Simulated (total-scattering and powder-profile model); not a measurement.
# Rb₂CrI₂Cl₂: one structure, two pair distribution functions

Rb₂CrI₂Cl₂ in the orthorhombic space group Cmce, with a = 17.937 Å, b = 7.494 Å and c = 7.494 Å (computed by DFT). Both functions were computed from this structure, cut at Q = 25 Å⁻¹.

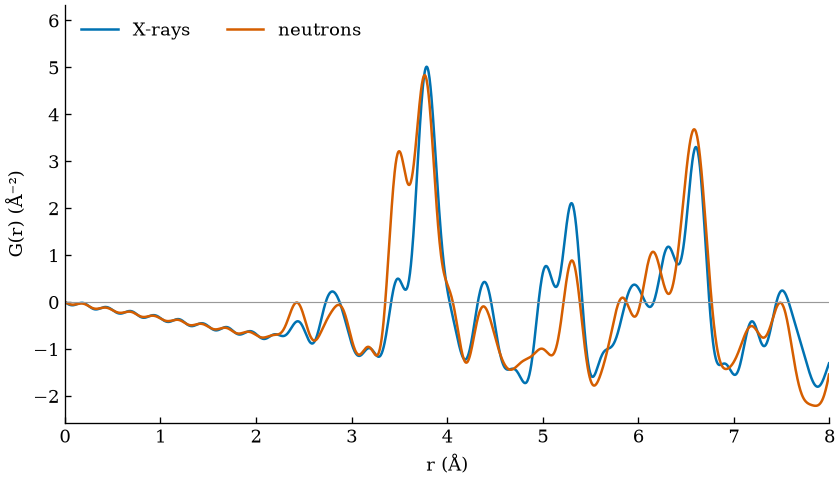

Every pair of atoms contributes at the same distance to both curves, but not with the same weight, since it counts by the product of what both atoms scatter. I–I pairs, nearest at 5.05 Å, have a weight of 2.43 with X-rays and 0.60 with neutrons (1 would be a pair of average scatterers). X-rays weigh atoms by their electrons (I 53, Rb 37, Cr 24 and Cl 17), neutrons by nuclear scattering lengths (I 5.3 fm, Rb 7.1 fm, Cr 3.6 fm and Cl 9.6 fm). The structure is taken as given: this run doesn't tell whether it is the form that the compound takes at room conditions.
